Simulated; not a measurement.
# AlP: band gap under pressure

AlP, hexagonal, space group P6₃mc (No. 186); a = 3.835 Å and c = 6.299 Å. The cell was relaxed at a row of set volumes; bands by the unnamed code with LDA.

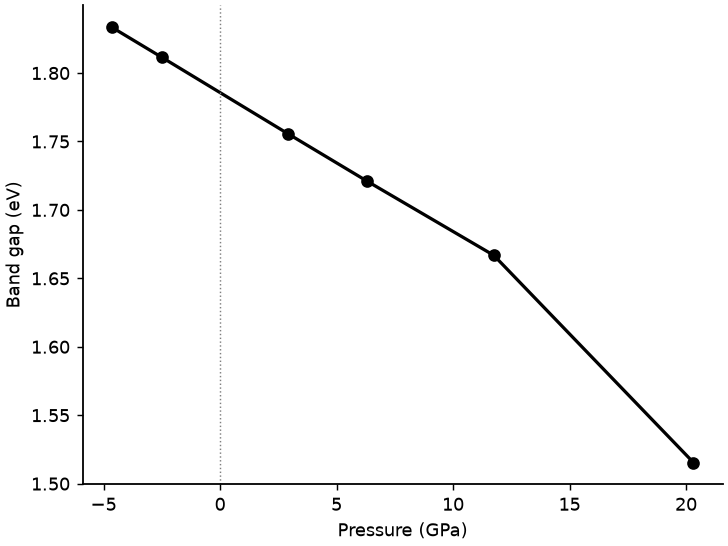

Near zero pressure the gap narrows by about 10 meV/GPa. At 20.3 GPa it has come to 1.52 eV. Negative pressure stands for a crystal that is stretched. The gap itself is probably too small, as LDA gaps mostly are. This is not the usual form of AlP, which has the space group F4̄3m.

Values given without a source come from calculations.

Wall times in the study that this comes from, which may hold more runs than are used here (unnamed code, LDA, AlP, 4 atoms, cutoff 420 eV), all on 4 threads of Arm Neoverse N1, shared host:

| run | k-mesh | dense mesh | runs | wall time |
| --- | --- | --- | --- | --- |
| SCF | 6×6×4 | – | 1 | 1.7 s |
| cell relaxation | 9×9×4 | – | 8 | 5.7 to 8.6 s each |
| SCF, dense-mesh levels and bands, from a saved state | 9×9×4 | 12×12×8 | 3 | 8.8 to 9.1 s each |
| SCF and states at listed k-points, from a saved state | 9×9×4 | – | 11 | 3.6 to 14 s each |
| SCF, dense-mesh levels and bands, from a saved state | 9×9×4 | 18×18×8 | 3 | 10 to 12 s each |
